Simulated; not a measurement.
# Relaxation around Br on the O site in BaO

Br on the O site in BaO, a crystal with space group Fm3̄m: charge state −1, in a supercell of 54 atoms. The atoms were relaxed with r²SCAN.

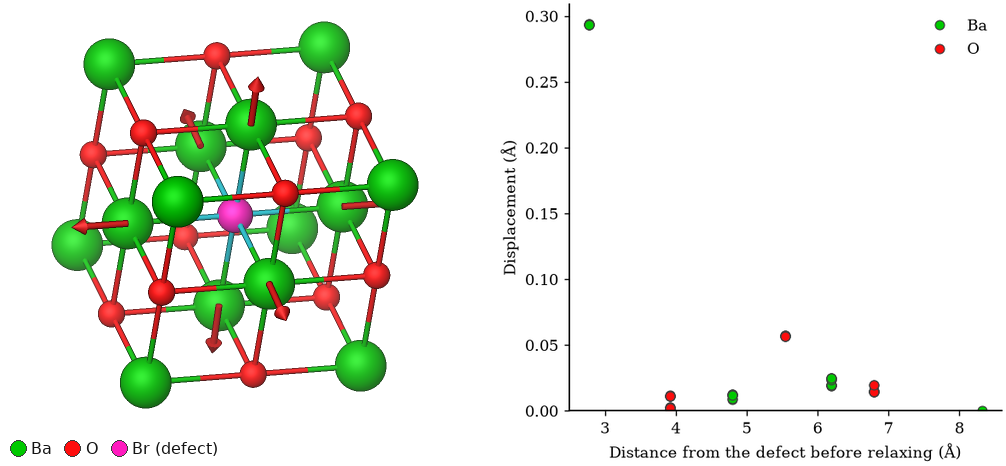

Left: the surroundings of the defect before relaxing, with arrows 5 times as long as the displacements. Right: how far each other atom moves.

The nearest neighbours of the Br atom are six Ba. Their distance from it grows from 2.77 to 3.07 Å on average. The largest displacement of another atom is 0.29 Å; beyond 5.9 Å, half the shortest distance between a defect and its periodic image, no atom moves by more than 0.03 Å.

Cost of the run (relaxation of atoms, r2SCAN, Ba27BrO26, 54 atoms, charge -1, k-mesh 1×1×1, cutoff 500 eV): 3.7 min of wall time on 4 threads of Arm Neoverse V1, shared host.
